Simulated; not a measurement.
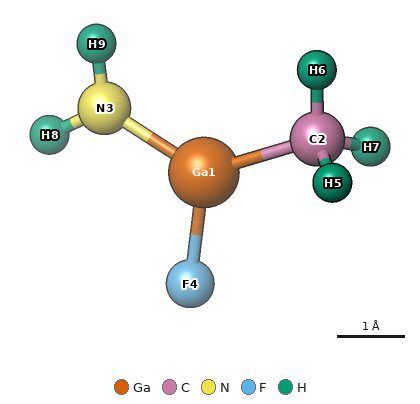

Fig. 1: The structure (ball-and-stick view, seen at a tilt; atoms are numbered from 1 in the order of the input). Sticks mark near contacts.

# Run report: CH5FGaN, single-point calculation

System: CH5FGaN.
Method: RKS SPW92 (LDA)/def2-TZVPP.

The geometry comes from this level: PBE0-D4/def2-TZVP.

**Input**
```yaml
crystal:
  periodic: [false, false, false]
  atoms:
    - {symbol: Ga, position_ang: [-0.088065, -0.599290, -0.015299]}
    - {symbol: C, position_ang: [0.096809, 0.428100, -1.653780]}
    - {symbol: N, position_ang: [-1.497471, -0.821673, 1.087494]}
    - {symbol: F, position_ang: [1.311568, -1.507881, 0.563869]}
    - {symbol: H, position_ang: [0.930523, 1.125506, -1.558275]}
    - {symbol: H, position_ang: [-0.810484, 0.987675, -1.881728]}
    - {symbol: H, position_ang: [0.316234, -0.243608, -2.485509]}
    - {symbol: H, position_ang: [-1.448045, -1.387171, 1.917406]}
    - {symbol: H, position_ang: [-2.396904, -0.391834, 0.964391]}
basis:
  gaussian: {orbitals: def2-TZVPP}
hamiltonian: {xc: lda}
```

Launch command:
```bash
dft run in.yaml --threads 8 --pin off --events-out ev --progress --plain --max-ram 19148MiB
```

**The program's output**
```
Functional definition: SPW92
  name "SPW92"
  cite "Dirac, Proc. Camb. Phil. Soc. 26, 376 (1930) doi:10.1017/S0305004100016108"
  cite "Slater, Phys. Rev. 81, 385 (1951) doi:10.1103/PhysRev.81.385"
  cite "Perdew & Wang, Phys. Rev. B 45, 13244 (1992) doi:10.1103/PhysRevB.45.13244"
  exchange = slater_x
  correlation = pw_c
1154 factors; their error is unknown
mean field evaluation 1: about -57563.1036 eV, gradient 1.1e2 eV
mean field evaluation 2: about -57499.6156 eV, gradient 1.9e2 eV
mean field evaluation 4: about -57584.1558 eV, gradient 2.4e1 eV
mean field evaluation 8: about -57585.4164 eV, gradient 3.9e-1 eV
mean field evaluation 16: about -57585.3991 eV, gradient 1.8e-4 eV
mean field -57585.39909422 eV, -2116.2243839270 hartree, gradient 2.0e-5 eV, S^2 0.000000; 0 other end points of the search recorded, 0 dependent functions left out
reference -57585.39913197 eV, -2116.2243853146 hartree; 29, 29 occupied and 182, 182 virtual orbitals, 1154 factors
Total energy: -57585.39913197 eV, -2116.2243853146 hartree
```

**Results in brief**

| quantity | value |
| --- | --- |
| outcome | converged |
| total energy | −57585.3991 eV |
| SCF solution under orbital rotations | stable |
| hardware | 8 threads of Intel Xeon, 31 GiB of memory available, shared host |
| peak memory | 0.49 GiB |

The run behind this (9 atoms in its input) took 0.4 s (wall time) on 8 threads of Intel Xeon 6975P-C. The machine was shared, and the program was a development build.
